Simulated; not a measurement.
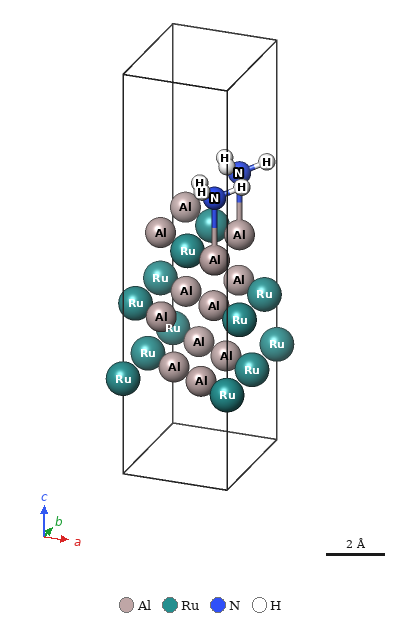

Figure 1. The structure as given in the input (ball-and-stick view of the 1 × 2 repeat of the cell, with the vacuum cut short, seen slightly off an axis). An atom can appear more than once, as a periodic image.

Run report: Al$_{6}$Ru$_{3}$H$_{3}$N, geometry relaxation (part 1 of 2)

System: Al$_{6}$Ru$_{3}$H$_{3}$N (slab, 13 atoms in the cell).
Method: DFT PBE, scalar-relativistic, plane waves, PAW, no spin polarisation.

The structure derives from a Materials Project entry. The input holds or restrains some coordinates. Forces given for the steps count only the free coordinates. It belongs to a series of runs on one base structure; here: NH3 put at a top Al site.

Input
```yaml
crystal:
  lattice:
    - [4.6715837672, 0.0, 0.0]
    - [-2.2687706633, 4.0836717023, 0.0]
    - [0.0, 0.0, 23.7998020894]
  atoms:
    - { symbol: Al, position: [0.3290116663, 0.6709883337, 0.357145827] }
    - { symbol: Al, position: [0.6709883337, 0.3290116663, 0.357145827] }
    - { symbol: Ru, position: [0.0, 0.0, 0.357145827] }
    - { symbol: Al, position: [0.6737694278, 0.8317693143, 0.4503593063] }
    - { symbol: Al, position: [0.3262305722, 0.1682306857, 0.4503593063] }
    - { symbol: Ru, position: [0.0, 0.5, 0.4497347847] }
    - { symbol: Al, position: [0.8377069308, 0.1746499279, 0.5462580804] }
    - { symbol: Al, position: [0.1622930692, 0.8253500721, 0.5462580804] }
    - { symbol: Ru, position: [0.5, 0.5, 0.5395430461] }
    - { symbol: "N", position: [0.8377069308, 0.1746499279, 0.6378554807] }
    - { symbol: H, position: [0.6786901413, 0.2445985607, 0.6539101825] }
    - { symbol: H, position: [0.7714077774, -0.0515179741, 0.6539101825] }
    - { symbol: H, position: [1.0630228736, 0.3308691971, 0.6539101825] }
basis:
  ecutwfc: 420
kpoints:
  mp_grid: { grid: [7, 7, 1] }
hamiltonian:
  xc: pbe
scf:
  occupations: { method: gaussian, width: 0.05 }
output:
  forces: true
  eigenvalues: true
  write_density: true
  write_potential: true
  elf: true
  volumetric_format: npy
relax:
  adjacent_minimum: "off"
  f_tol: 0.03
  max_steps: 70
  constraints: [{ sites: [0, 1, 2] }]
efield:
  axis: 3
  dipole_correction: true
  ramp_width: 0.04
```

Run on 2 threads of Intel Xeon @ 2.50GHz (Skylake/Cascade Lake), 189 GiB of memory available, shared host.

Command:
```bash
dft run input.yaml --threads 2 --pin off --max-ram 5120MiB --backend cpu --events-out ev --progress --plain --runs-dir out
```

The program's output
```
Engine: dft, x86_64-unknown-linux-gnu
Pseudopotentials: kind: paw
Pseudopotential: Al, paw, valence charge 3, recommended cutoff 420 eV (normal), Al.paw
Pseudopotential: Ru, paw, valence charge 16, recommended cutoff 420 eV (normal), Ru.paw
Pseudopotential: N, paw, valence charge 5, recommended cutoff 420 eV (normal), N.paw
Pseudopotential: H, paw, valence charge 1, recommended cutoff 420 eV (normal), H.paw
Functional definition: PBE
  parameter kappa = 0.804
  parameter beta = 0.06672455060314922
  exchange = pbe_x(kappa = kappa, mu = beta*pi^2/3)
  correlation = pbe_c(beta = beta)
Crystal: 13 atoms, lattice volume = 454.034 Å³
Basis set: ecut = 420 eV, 8857 PW (Γ), exchange–correlation on 64×64×320 points (8 copies of the dense FFT grid, shifted against one another)
Bands: 50, of which v1, the nominal top of the filled ones, is band 37 counted from 1 (36 counted from 0)
Symmetry: 1 space group operations
Space group: P1 (ITA 1), of the structure as read, at distance tolerance 7.7e-5 Å
k-points: 25 of 49 (time reversal used)
Non-local potential: Al, projectors of the file, l = 0: 2, l = 1: 2, l = 2: 1
Non-local potential: Ru, projectors of the file, l = 0: 3, l = 1: 2, l = 2: 2, l = 3: 1
Non-local potential: N, projectors of the file, l = 0: 2, l = 1: 2, l = 2: 1
Non-local potential: H, projectors of the file, l = 0: 2, l = 1: 1
PAW form: soft (Blöchl's): semilocal exchange-correlation on the pseudo side does not see the compensation charge
PAW one-centre angular grid: Al, 110 points (default); XC on 64 Gauss nodes
PAW one-centre angular grid: Ru, 590 points (default); XC on 64 Gauss nodes
PAW one-centre angular grid: N, 110 points (default); XC on 64 Gauss nodes
PAW one-centre angular grid: H, 110 points (default); XC on 64 Gauss nodes
Initial density: superposition of atomic densities (neutral atoms: chi_scale 0, normalization atom), corrected by the library's trained network
Initial wavefunctions: pseudopotential atomic-orbital guess
Functional: x = pbe(κ = 0.804, μ = 0.2195149727645171), c = pbe(β = 0.06672455060314922)
SCF iter   1: F=—  HF=-21295.625071 eV  |F-HF|=—  |Δ(HF+E_count)|=         —  Δρ=6.17e-3  dr2=2.15e0  ethr=1.77e-3  p=0.264 e·Å  D=1.05e-1 V/Å  ΔV_dip=-2.50 eV  dr2_dipole=8.61e-1  V_vac-E_F(+/−)=2.32/4.82 eV  ⟨swp⟩=8.6  Hψ=6407  notcnv=0  defer=48
efield: sawtooth ramp at fractional position 0.9855 (placed from the atoms, in the widest stretch of the axis that holds none; the zero of the levels goes with the place), width 0.0400; the density the first Hamiltonian is built on has a dipole p = 0.264 e·Å; the dipole correction subtracts the counter field D = 1.05e-1 V/Å, which shifts the + side's vacuum level by -2.50 eV against the − side's; the planar-averaged density in the ramp window peaks in size at 1.5e-5 e/Å³
preconditioner: auto → LDOS  [metal: Δε(μ)=0.008 eV  Ē_g=6.333 eV  σ=0.050 eV  W_gap=0.09  n_scr=68 (ndim 8)  ℏωp=12.1 eV  f_vac=0.577  D(μ)=6.02/eV (n_scr^D=14)  β→1.0]
SCF iter   2: F=—  HF=-21295.569370 eV  |F-HF|=—  |Δ(HF+E_count)|=   5.57e-2  Δρ=4.08e-3  dr2=3.81e-1  ethr=1.77e-3  p=0.207 e·Å  D=8.24e-2 V/Å  ΔV_dip=-1.96 eV  dr2_dipole=1.16e-1  V_vac-E_F(+/−)=2.26/4.22 eV  ⟨swp⟩=2.0  Hψ=1588  notcnv=0  defer=172
SCF iter   3: F=—  HF=-21295.551753 eV  |F-HF|=—  |Δ(HF+E_count)|=   1.76e-2  Δρ=9.18e-4  dr2=2.17e-2  ethr=5.15e-4  p=0.234 e·Å  D=9.32e-2 V/Å  ΔV_dip=-2.22 eV  dr2_dipole=4.54e-3  V_vac-E_F(+/−)=2.19/4.41 eV  ⟨swp⟩=2.0  Hψ=1219  notcnv=0  defer=173
SCF iter   4: F=—  HF=-21295.552069 eV  |F-HF|=—  |Δ(HF+E_count)|=   3.17e-4  Δρ=3.50e-4  dr2=2.59e-3  ethr=2.93e-5  p=0.235 e·Å  D=9.35e-2 V/Å  ΔV_dip=-2.23 eV  dr2_dipole=1.60e-4  V_vac-E_F(+/−)=2.16/4.38 eV  ⟨swp⟩=2.0  Hψ=1347  notcnv=0  defer=173
SCF iter   5: F=—  HF=-21295.552177 eV  |F-HF|=—  |Δ(HF+E_count)|=   1.08e-4  Δρ=2.23e-4  dr2=6.59e-4  ethr=3.50e-6  p=0.235 e·Å  D=9.37e-2 V/Å  ΔV_dip=-2.23 eV  dr2_dipole=3.26e-5  V_vac-E_F(+/−)=2.16/4.39 eV  ⟨swp⟩=2.0  Hψ=1602  notcnv=0  defer=173
SCF iter   6: F=—  HF=-21295.552202 eV  |F-HF|=—  |Δ(HF+E_count)|=   2.45e-5  Δρ=8.90e-5  dr2=1.42e-4  ethr=8.91e-7  p=0.235 e·Å  D=9.36e-2 V/Å  ΔV_dip=-2.23 eV  dr2_dipole=1.09e-6  V_vac-E_F(+/−)=2.16/4.39 eV  ⟨swp⟩=2.4  Hψ=1655  notcnv=0  defer=173
SCF iter   7: F=-21295.552207 eV  HF=-21295.552211 eV  |F-HF|=4.58e-6  |Δ(HF+E_count)|=   9.30e-6  Δρ=3.94e-5  dr2=1.25e-5  ethr=3.04e-8  p=0.235 e·Å  D=9.36e-2 V/Å  ΔV_dip=-2.23 eV  dr2_dipole=2.43e-6  V_vac-E_F(+/−)=2.16/4.39 eV  ⟨swp⟩=27.4  Hψ=13831  notcnv=0
SCF 1 converged in 7 iterations: F = -21295.552207 eV  dr2 = 1.25e-5
  greatest PAW one-centre occupation: 0.999 electrons in one spin orbital (limit 2), on the Ru atom at site 8 (counted from 0), in its partial waves of l = 0
relax step   1: F+E_penalty+E_count = -21295.55220658 eV  Δ(F+E_penalty+E_count) = +0.000e0 eV  max|allowed force component| = 7.133e-1 eV/Å  Δτ_max = 0.0000 Å  (7 SCF iters, dr2 threshold 2.25e-5 eV, accepted)
Initial density: handed on by an earlier stage of this run
Initial wavefunctions: those handed on with the density
iter 1 solved again at ethr=3.28e-4 eV; its pass at ethr=3.10e-3 eV (dr2=2.43e-1 eV) is discarded
SCF iter   1: F=—  HF=-21295.691210 eV  |F-HF|=—  |Δ(HF+E_count)|=         —  Δρ=1.05e-2  dr2=2.49e-1  ethr=3.28e-4  p=0.235 e·Å  D=9.36e-2 V/Å  ΔV_dip=-2.23 eV  dr2_dipole=1.61e-3  V_vac-E_F(+/−)=2.17/4.40 eV  ⟨swp⟩=1.7  Hψ=4892  notcnv=0  defer=173
efield: sawtooth ramp at fractional position 0.9855 (handed on by an earlier solve), width 0.0400; the density the first Hamiltonian is built on has a dipole p = 0.235 e·Å; the dipole correction subtracts the counter field D = 9.36e-2 V/Å, which shifts the + side's vacuum level by -2.23 eV against the − side's; the planar-averaged density in the ramp window peaks in size at 7.6e-7 e/Å³
preconditioner: auto → LDOS  [metal: Δε(μ)=0.036 eV  Ē_g=6.324 eV  σ=0.050 eV  W_gap=0.38  n_scr=68 (ndim 8)  ℏωp=12.1 eV  f_vac=0.564  D(μ)=8.94/eV (n_scr^D=68)  β→1.0]
SCF iter   2: F=—  HF=-21295.668009 eV  |F-HF|=—  |Δ(HF+E_count)|=   2.32e-2  Δρ=2.98e-3  dr2=6.15e-2  ethr=3.28e-4  p=0.224 e·Å  D=8.93e-2 V/Å  ΔV_dip=-2.13 eV  dr2_dipole=1.59e-3  V_vac-E_F(+/−)=2.28/4.40 eV  ⟨swp⟩=3.0  Hψ=1883  notcnv=0  defer=173
SCF iter   3: F=—  HF=-21295.651999 eV  |F-HF|=—  |Δ(HF+E_count)|=   1.60e-2  Δρ=7.64e-4  dr2=2.88e-3  ethr=8.32e-5  p=0.244 e·Å  D=9.74e-2 V/Å  ΔV_dip=-2.32 eV  dr2_dipole=5.25e-5  V_vac-E_F(+/−)=2.08/4.40 eV  ⟨swp⟩=2.1  Hψ=1842  notcnv=0  defer=176
SCF iter   4: F=—  HF=-21295.651598 eV  |F-HF|=—  |Δ(HF+E_count)|=   4.02e-4  Δρ=2.56e-4  dr2=7.48e-4  ethr=3.89e-6  p=0.244 e·Å  D=9.74e-2 V/Å  ΔV_dip=-2.32 eV  dr2_dipole=2.02e-5  V_vac-E_F(+/−)=2.08/4.40 eV  ⟨swp⟩=2.6  Hψ=2268  notcnv=0  defer=180
SCF iter   5: F=—  HF=-21295.651571 eV  |F-HF|=—  |Δ(HF+E_count)|=   2.61e-5  Δρ=8.64e-5  dr2=1.58e-4  ethr=1.01e-6  p=0.245 e·Å  D=9.78e-2 V/Å  ΔV_dip=-2.33 eV  dr2_dipole=2.32e-5  V_vac-E_F(+/−)=2.07/4.40 eV  ⟨swp⟩=2.2  Hψ=1566  notcnv=0  defer=180
SCF iter   6: F=—  HF=-21295.651593 eV  |F-HF|=—  |Δ(HF+E_count)|=   2.17e-5  Δρ=6.19e-5  dr2=6.87e-5  ethr=2.13e-7  p=0.246 e·Å  D=9.81e-2 V/Å  ΔV_dip=-2.33 eV  dr2_dipole=1.41e-5  V_vac-E_F(+/−)=2.07/4.40 eV  ⟨swp⟩=2.2  Hψ=1704  notcnv=0  defer=180
SCF iter   7: F=-21295.651588 eV  HF=-21295.651593 eV  |F-HF|=4.91e-6  |Δ(HF+E_count)|=   1.30e-7  Δρ=1.69e-5  dr2=4.55e-6  ethr=4.30e-8  p=0.246 e·Å  D=9.81e-2 V/Å  ΔV_dip=-2.33 eV  dr2_dipole=1.58e-6  V_vac-E_F(+/−)=2.06/4.40 eV  ⟨swp⟩=26.2  Hψ=14204  notcnv=0
SCF 2 converged in 7 iterations: F = -21295.651588 eV  dr2 = 4.55e-6
  Residual-converged pass: ⟨swp⟩=1.0  Hψ=1350  notcnv=0  max |occ|·‖R‖ = 7.1e-9 eV (tolerance 1.0e-8 eV)  dr2=4.55e-6  dr2_onsite=6.30e-8  max |Δocc| = 3.6e-11
  greatest PAW one-centre occupation: 0.999 electrons in one spin orbital (limit 2), on the Ru atom at site 2 (counted from 0), in its partial waves of l = 0
relax step   2: F+E_penalty+E_count = -21295.65158839 eV  Δ(F+E_penalty+E_count) = -9.938e-2 eV  max|allowed force component| = 3.356e-1 eV/Å  Δτ_max = 0.1563 Å  (7 SCF iters, dr2 threshold 3.18e-5 eV, accepted)
SCF iter   1: F=—  HF=-21295.672173 eV  |F-HF|=—  |Δ(HF+E_count)|=         —  Δρ=2.56e-3  dr2=2.25e-2  ethr=2.27e-4  p=0.246 e·Å  D=9.81e-2 V/Å  ΔV_dip=-2.33 eV  dr2_dipole=8.64e-4  V_vac-E_F(+/−)=2.06/4.39 eV  ⟨swp⟩=3.0  Hψ=2566  notcnv=0  defer=172
efield: sawtooth ramp at fractional position 0.9855 (handed on by an earlier solve), width 0.0400; the density the first Hamiltonian is built on has a dipole p = 0.246 e·Å; the dipole correction subtracts the counter field D = 9.81e-2 V/Å, which shifts the + side's vacuum level by -2.33 eV against the − side's; the planar-averaged density in the ramp window peaks in size at 7.2e-7 e/Å³
preconditioner: auto → LDOS  [metal: Δε(μ)=0.021 eV  Ē_g=6.309 eV  σ=0.050 eV  W_gap=0.23  n_scr=68 (ndim 8)  ℏωp=12.1 eV  f_vac=0.567  D(μ)=9.01/eV (n_scr^D=68)  β→1.0]
SCF iter   2: F=—  HF=-21295.668868 eV  |F-HF|=—  |Δ(HF+E_count)|=   3.30e-3  Δρ=8.07e-4  dr2=1.04e-2  ethr=3.05e-5  p=0.241 e·Å  D=9.60e-2 V/Å  ΔV_dip=-2.28 eV  dr2_dipole=1.19e-3  V_vac-E_F(+/−)=2.11/4.40 eV  ⟨swp⟩=2.0  Hψ=2225  notcnv=0  defer=171
SCF iter   3: F=—  HF=-21295.668130 eV  |F-HF|=—  |Δ(HF+E_count)|=   7.38e-4  Δρ=2.47e-4  dr2=1.24e-3  ethr=1.40e-5  p=0.244 e·Å  D=9.71e-2 V/Å  ΔV_dip=-2.31 eV  dr2_dipole=3.16e-4  V_vac-E_F(+/−)=2.08/4.39 eV  ⟨swp⟩=2.0  Hψ=1814  notcnv=0  defer=171
SCF iter   4: F=—  HF=-21295.668319 eV  |F-HF|=—  |Δ(HF+E_count)|=   1.89e-4  Δρ=1.88e-4  dr2=5.83e-4  ethr=1.68e-6  p=0.243 e·Å  D=9.70e-2 V/Å  ΔV_dip=-2.31 eV  dr2_dipole=9.09e-5  V_vac-E_F(+/−)=2.08/4.39 eV  ⟨swp⟩=2.0  Hψ=1739  notcnv=0  defer=171
SCF iter   5: F=—  HF=-21295.668268 eV  |F-HF|=—  |Δ(HF+E_count)|=   5.10e-5  Δρ=4.47e-5  dr2=3.22e-5  ethr=7.87e-7  p=0.244 e·Å  D=9.71e-2 V/Å  ΔV_dip=-2.31 eV  dr2_dipole=1.04e-5  V_vac-E_F(+/−)=2.08/4.39 eV  ⟨swp⟩=2.0  Hψ=1592  notcnv=0  defer=171
iter 6 did not close the SCF: its close was put off until two iterations running show no level that it waits for move by more than its bar (scf_convergence_deferred on its scf_iter line)
SCF iter   6: F=-21295.668266 eV  HF=-21295.668269 eV  |F-HF|=2.18e-6  |Δ(HF+E_count)|=   2.46e-7  Δρ=1.54e-5  dr2=2.79e-6  ethr=9.51e-9  p=0.244 e·Å  D=9.71e-2 V/Å  ΔV_dip=-2.31 eV  dr2_dipole=8.51e-7  V_vac-E_F(+/−)=2.08/4.39 eV  ⟨swp⟩=24.3  Hψ=13163  notcnv=0
SCF iter   7: F=-21295.668269 eV  HF=-21295.668269 eV  |F-HF|=1.32e-7  |Δ(HF+E_count)|=   3.86e-7  Δρ=6.22e-6  dr2=4.33e-7  ethr=3.76e-9  p=0.243 e·Å  D=9.70e-2 V/Å  ΔV_dip=-2.31 eV  dr2_dipole=7.74e-8  V_vac-E_F(+/−)=2.08/4.39 eV  ⟨swp⟩=13.6  Hψ=10202  notcnv=0
SCF 3 converged in 7 iterations: F = -21295.668269 eV  dr2 = 4.33e-7
relax step   3: F+E_penalty+E_count = -21295.66826890 eV  Δ(F+E_penalty+E_count) = -1.668e-2 eV  max|allowed force component| = 1.031e-1 eV/Å  Δτ_max = 0.0423 Å  (7 SCF iters, dr2 threshold 7.04e-6 eV, accepted)
SCF iter   1: F=—  HF=-21295.672010 eV  |F-HF|=—  |Δ(HF+E_count)|=         —  Δρ=1.13e-3  dr2=5.64e-3  ethr=5.99e-5  p=0.243 e·Å  D=9.70e-2 V/Å  ΔV_dip=-2.31 eV  dr2_dipole=7.71e-4  V_vac-E_F(+/−)=2.08/4.39 eV  ⟨swp⟩=2.2  Hψ=2440  notcnv=0  defer=170
efield: sawtooth ramp at fractional position 0.9855 (handed on by an earlier solve), width 0.0400; the density the first Hamiltonian is built on has a dipole p = 0.243 e·Å; the dipole correction subtracts the counter field D = 9.70e-2 V/Å, which shifts the + side's vacuum level by -2.31 eV against the − side's; the planar-averaged density in the ramp window peaks in size at 5.4e-7 e/Å³
preconditioner: auto → LDOS  [metal: Δε(μ)=0.022 eV  Ē_g=6.316 eV  σ=0.050 eV  W_gap=0.25  n_scr=68 (ndim 8)  ℏωp=12.1 eV  f_vac=0.568  D(μ)=9.06/eV (n_scr^D=68)  β→1.0]
SCF iter   2: F=—  HF=-21295.671523 eV  |F-HF|=—  |Δ(HF+E_count)|=   4.86e-4  Δρ=3.97e-4  dr2=2.34e-3  ethr=7.63e-6  p=0.244 e·Å  D=9.71e-2 V/Å  ΔV_dip=-2.31 eV  dr2_dipole=5.53e-4  V_vac-E_F(+/−)=2.09/4.40 eV  ⟨swp⟩=2.0  Hψ=2127  notcnv=0  defer=171
SCF iter   3: F=—  HF=-21295.671377 eV  |F-HF|=—  |Δ(HF+E_count)|=   1.47e-4  Δρ=1.48e-4  dr2=3.76e-4  ethr=3.17e-6  p=0.243 e·Å  D=9.68e-2 V/Å  ΔV_dip=-2.30 eV  dr2_dipole=8.35e-5  V_vac-E_F(+/−)=2.09/4.39 eV  ⟨swp⟩=2.0  Hψ=1721  notcnv=0  defer=171
SCF iter   4: F=—  HF=-21295.671574 eV  |F-HF|=—  |Δ(HF+E_count)|=   1.97e-4  Δρ=9.17e-5  dr2=1.46e-4  ethr=5.08e-7  p=0.243 e·Å  D=9.67e-2 V/Å  ΔV_dip=-2.30 eV  dr2_dipole=2.65e-5  V_vac-E_F(+/−)=2.09/4.39 eV  ⟨swp⟩=2.3  Hψ=1801  notcnv=0  defer=171
SCF iter   5: F=—  HF=-21295.671565 eV  |F-HF|=—  |Δ(HF+E_count)|=   8.64e-6  Δρ=1.59e-5  dr2=6.70e-6  ethr=1.97e-7  p=0.243 e·Å  D=9.67e-2 V/Å  ΔV_dip=-2.30 eV  dr2_dipole=2.11e-6  V_vac-E_F(+/−)=2.09/4.39 eV  ⟨swp⟩=2.4  Hψ=1640  notcnv=0  defer=171
iter 6 did not close the SCF: its close was put off until two iterations running show no level that it waits for move by more than its bar (scf_convergence_deferred on its scf_iter line)
SCF iter   6: F=-21295.671566 eV  HF=-21295.671566 eV  |F-HF|=2.23e-7  |Δ(HF+E_count)|=   9.08e-7  Δρ=6.60e-6  dr2=4.97e-7  ethr=1.36e-9  p=0.243 e·Å  D=9.67e-2 V/Å  ΔV_dip=-2.30 eV  dr2_dipole=6.16e-8  V_vac-E_F(+/−)=2.09/4.39 eV  ⟨swp⟩=19.3  Hψ=12087  notcnv=0
SCF iter   7: F=-21295.671566 eV  HF=-21295.671566 eV  |F-HF|=6.79e-8  |Δ(HF+E_count)|=   1.72e-7  Δρ=2.08e-6  dr2=2.14e-8  ethr=6.72e-10  p=0.243 e·Å  D=9.67e-2 V/Å  ΔV_dip=-2.30 eV  dr2_dipole=6.11e-10  V_vac-E_F(+/−)=2.09/4.39 eV  ⟨swp⟩=12.6  Hψ=9346  notcnv=0
SCF 4 converged in 7 iterations: F = -21295.671566 eV  dr2 = 2.14e-8
relax step   4: F+E_penalty+E_count = -21295.67156613 eV  Δ(F+E_penalty+E_count) = -3.297e-3 eV  max|allowed force component| = 5.709e-2 eV/Å  Δτ_max = 0.0176 Å  (7 SCF iters, dr2 threshold 1.00e-6 eV, accepted)
SCF iter   1: F=—  HF=-21295.673042 eV  |F-HF|=—  |Δ(HF+E_count)|=         —  Δρ=1.65e-3  dr2=5.74e-3  ethr=1.35e-4  p=0.243 e·Å  D=9.67e-2 V/Å  ΔV_dip=-2.30 eV  dr2_dipole=2.38e-5  V_vac-E_F(+/−)=2.09/4.39 eV  ⟨swp⟩=3.0  Hψ=2483  notcnv=0  defer=171
efield: sawtooth ramp at fractional position 0.9855 (handed on by an earlier solve), width 0.0400; the density the first Hamiltonian is built on has a dipole p = 0.243 e·Å; the dipole correction subtracts the counter field D = 9.67e-2 V/Å, which shifts the + side's vacuum level by -2.30 eV against the − side's; the planar-averaged density in the ramp window peaks in size at 8.9e-7 e/Å³
preconditioner: auto → LDOS  [metal: Δε(μ)=0.023 eV  Ē_g=6.327 eV  σ=0.050 eV  W_gap=0.25  n_scr=68 (ndim 8)  ℏωp=12.1 eV  f_vac=0.569  D(μ)=9.07/eV (n_scr^D=68)  β→1.0]
SCF iter   2: F=—  HF=-21295.672687 eV  |F-HF|=—  |Δ(HF+E_count)|=   3.55e-4  Δρ=4.40e-4  dr2=1.29e-3  ethr=7.76e-6  p=0.246 e·Å  D=9.80e-2 V/Å  ΔV_dip=-2.33 eV  dr2_dipole=1.34e-4  V_vac-E_F(+/−)=2.06/4.40 eV  ⟨swp⟩=2.0  Hψ=2185  notcnv=0  defer=170
SCF iter   3: F=—  HF=-21295.672340 eV  |F-HF|=—  |Δ(HF+E_count)|=   3.47e-4  Δρ=1.25e-4  dr2=9.49e-5  ethr=1.74e-6  p=0.243 e·Å  D=9.69e-2 V/Å  ΔV_dip=-2.31 eV  dr2_dipole=4.17e-6  V_vac-E_F(+/−)=2.09/4.40 eV  ⟨swp⟩=2.0  Hψ=1789  notcnv=0  defer=170
SCF iter   4: F=—  HF=-21295.672527 eV  |F-HF|=—  |Δ(HF+E_count)|=   1.87e-4  Δρ=4.45e-5  dr2=1.95e-5  ethr=1.28e-7  p=0.243 e·Å  D=9.68e-2 V/Å  ΔV_dip=-2.30 eV  dr2_dipole=2.17e-6  V_vac-E_F(+/−)=2.09/4.40 eV  ⟨swp⟩=3.0  Hψ=2181  notcnv=0  defer=170
SCF iter   5: F=—  HF=-21295.672526 eV  |F-HF|=—  |Δ(HF+E_count)|=   7.72e-7  Δρ=1.33e-5  dr2=1.91e-6  ethr=2.63e-8  p=0.243 e·Å  D=9.67e-2 V/Å  ΔV_dip=-2.30 eV  dr2_dipole=2.43e-7  V_vac-E_F(+/−)=2.09/4.40 eV  ⟨swp⟩=2.5  Hψ=2027  notcnv=0  defer=170
SCF iter   6: F=—  HF=-21295.672527 eV  |F-HF|=—  |Δ(HF+E_count)|=   1.20e-6  Δρ=6.21e-6  dr2=4.65e-7  ethr=2.58e-9  p=0.243 e·Å  D=9.67e-2 V/Å  ΔV_dip=-2.30 eV  dr2_dipole=7.60e-9  V_vac-E_F(+/−)=2.09/4.40 eV  ⟨swp⟩=2.1  Hψ=1699  notcnv=0  defer=170
SCF iter   7: F=—  HF=-21295.672528 eV  |F-HF|=—  |Δ(HF+E_count)|=   2.20e-7  Δρ=2.97e-6  dr2=1.45e-7  ethr=6.29e-10  p=0.243 e·Å  D=9.67e-2 V/Å  ΔV_dip=-2.30 eV  dr2_dipole=2.46e-8  V_vac-E_F(+/−)=2.09/4.40 eV  ⟨swp⟩=2.2  Hψ=1681  notcnv=0  defer=170
SCF iter   8: F=-21295.672528 eV  HF=-21295.672528 eV  |F-HF|=1.35e-9  |Δ(HF+E_count)|=   9.12e-8  Δρ=1.73e-6  dr2=3.86e-8  ethr=1.35e-10  p=0.243 e·Å  D=9.67e-2 V/Å  ΔV_dip=-2.30 eV  dr2_dipole=3.34e-9  V_vac-E_F(+/−)=2.09/4.40 eV  ⟨swp⟩=19.4  Hψ=10269  notcnv=0
SCF 5 converged in 8 iterations: F = -21295.672528 eV  dr2 = 3.86e-8
relax step   5: F+E_penalty+E_count = -21295.67252763 eV  Δ(F+E_penalty+E_count) = -9.615e-4 eV  max|allowed force component| = 1.772e-2 eV/Å  Δτ_max = 0.0319 Å  (8 SCF iters, accepted)
```

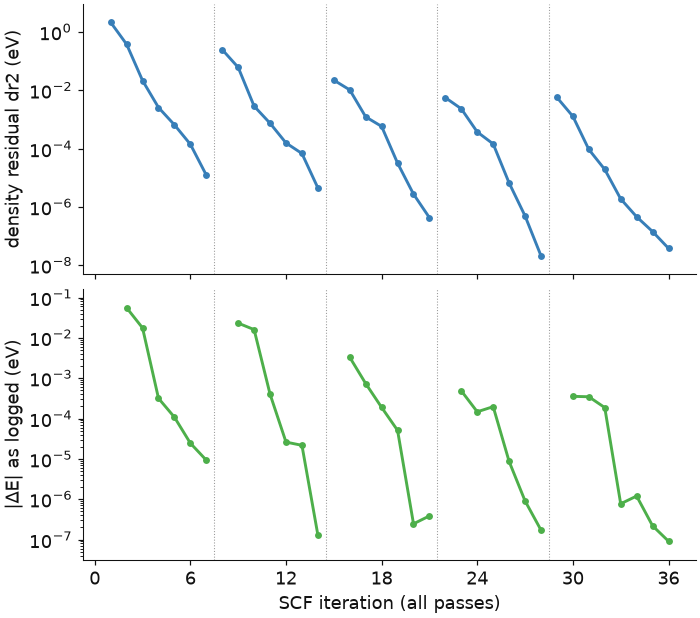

Figure 2. Convergence of the self-consistent field: density residual dr2 and size of the energy change against the SCF iteration. The dotted lines part the SCF passes of the relaxation: geometry steps, rejected trials and re-solves on a re-selected basis. The 5 passes take 7 to 8 iterations each, 36 in all.

The PBE relaxation behind this (13 atoms in its input) took 5.4 min (wall time) on 2 threads of Intel Xeon at 2.5 GHz (Skylake/Cascade Lake). The machine was shared, so the time is rough. The program was a development build.
